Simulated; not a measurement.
# SiAs+ (singlet): inputs that go wrong at distance Si1–As2 = 2.621 Å

3 inputs are run for SiAs+ (singlet) as typed; the log has to tell whether the result can be used and what must change.

Program: an electronic-structure code, Gaussian basis. Level of theory: the settings change from run to run. These are calculated values, not measurements.

26 further runs of the same task are left out: 3 for a known fault of the program, 19 that didn't finish, 4 set aside as unsound or not needed.

### Step 1. What is computed

The geometry derives from a PBE0/def2-TZVP stationary point (not a proven minimum). One bond is set to the value named and the two fragments are kept rigid. No spin-orbit coupling is included. The filled d shell of As may be among the frozen orbitals whatever the setting's name suggests; the logs give the count.

2 atoms, charge 1, spin multiplicity 1.

Atoms are counted from 1 here; the program's logs count them from 0.

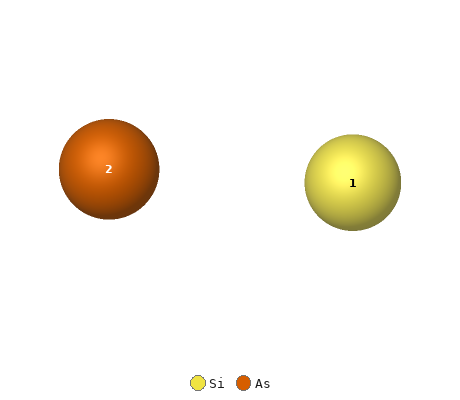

The geometry (silicon yellow, arsenic orange); atoms are numbered from 1 in the order of the file.

### Step 2. Try 1

in.yaml

```yaml
crystal:
  periodic: [false, false, false]
  atoms:
    - {symbol: Si, position_ang: [0.000000, 0.000000, 0.000000]}
    - {symbol: As, position_ang: [0.000000, 0.000000, 2.621000]}
basis:
  gaussian: {orbitals: cc-pVDZ}
total_charge: 1
hamiltonian: {xc: r2scan}
correlation: {method: fic_mrcisd_q, electrons: outside_noble_gas, active_space: {window: {electrons: 2, orbitals: 2}}}
scf: {lower_state_search: light}
```

Started as:

```bash
$ dft run in.yaml --threads 1 --pin off --events-out ev --progress --plain --max-ram 2393MiB
```

The log of the run:

```text
Error: invalid value for `correlation.active_space`: it starts from restricted Hartree–Fock orbitals; set hamiltonian.xc: hf without magnetization.spin_polarized
```

Wall time 0.03 s (1 thread of Arm Neoverse V2, shared host).

**Diagnosis.** The run was refused. An active space is asked on a functional's orbitals. Fix: start from Hartree-Fock.

### Step 3. Try 2

in.yaml

```yaml
crystal:
  periodic: [false, false, false]
  atoms:
    - {symbol: Si, position_ang: [0.000000, 0.000000, 0.000000]}
    - {symbol: As, position_ang: [0.000000, 0.000000, 2.621000]}
basis:
  gaussian: {orbitals: cc-pVDZ}
total_charge: 1
magnetization: {spin_polarized: false, initial_magnetization: 8}
hamiltonian: {xc: hf}
output: {orbitals: {seedname: orbitals}}
```

The command is unchanged.

The log of the run:

```text
Functional definition: HF
  name "HF"
  cite "Fock, Z. Phys. 61, 126 (1930) doi:10.1007/BF01340294"
  parent pbe
  exchange = exact_x
  correlation = 0
516 factors; integrals over basis functions are off by at most 1.2e-3 eV
mean field evaluation 1: about -68633.7968 eV, gradient 1.1e1 eV
mean field evaluation 2: about -68633.8040 eV, gradient 1.1e1 eV
mean field evaluation 4: about -68635.3228 eV, gradient 3.5e-1 eV
mean field evaluation 8: about -68635.3240 eV, gradient 3.0e-5 eV
mean field -68635.32396491 eV, -2522.3016330168 hartree, gradient 3.0e-5 eV, S^2 20.000000; 0 other end points of the search recorded, 0 dependent functions left out
reference -68635.32396491 eV, -2522.3016330168 hartree; 27, 19 occupied and 18, 26 virtual orbitals, 516 factors
Total energy: -68635.32396491 eV, -2522.3016330168 hartree
```

Wall time 0.45 s (1 thread of Arm Neoverse V2, shared host).

What is wrong: The run converged, which proves nothing about the input. Far too many unpaired electrons are asked for. Its energy belongs to the state of multiplicity 9, not to the singlet that was meant. Fix: set initial_magnetization to that of the wanted state.

### Step 4. Try 3

in.yaml

```yaml
crystal:
  periodic: [false, false, false]
  atoms:
    - {symbol: Si, position_ang: [0.000000, 0.000000, 0.000000]}
    - {symbol: As, position_ang: [0.000000, 0.000000, 2.621000]}
basis:
  gaussian: {orbitals: cc-pVDZ, fitting: {mean_field: def2-universal-jkfit}}
total_charge: 1
magnetization: {spin_polarized: false}
correlation: {method: sc_nevpt2, electrons: outside_noble_gas}
```

The command is unchanged.

The log of the run:

```text
Error: this correlation method needs an active space: name one as the reference
```

Run time: 0.03 s. Hardware: 1 thread of Arm Neoverse V2, shared host.

What is wrong: The run was refused. This method needs an active space and has none. To mend it, add an active_space block.

### Step 5. How the runs ended

```tsv
try	level	ended	cause	time
1	MRCISD+Q(2,2)/cc-pVDZ	refused	an active space is asked on a functional's orbitals	0.03 s
2	HF/cc-pVDZ	converged	far too many unpaired electrons are asked for	0.45 s
3	'sc_nevpt2'/cc-pVDZ	refused	this method needs an active space and has none	0.03 s
```

2 refused, 1 converged. The input that converges on a wrong geometry or spin is the dangerous one: no error points at it, so geometry and ⟨S²⟩ have to be checked.
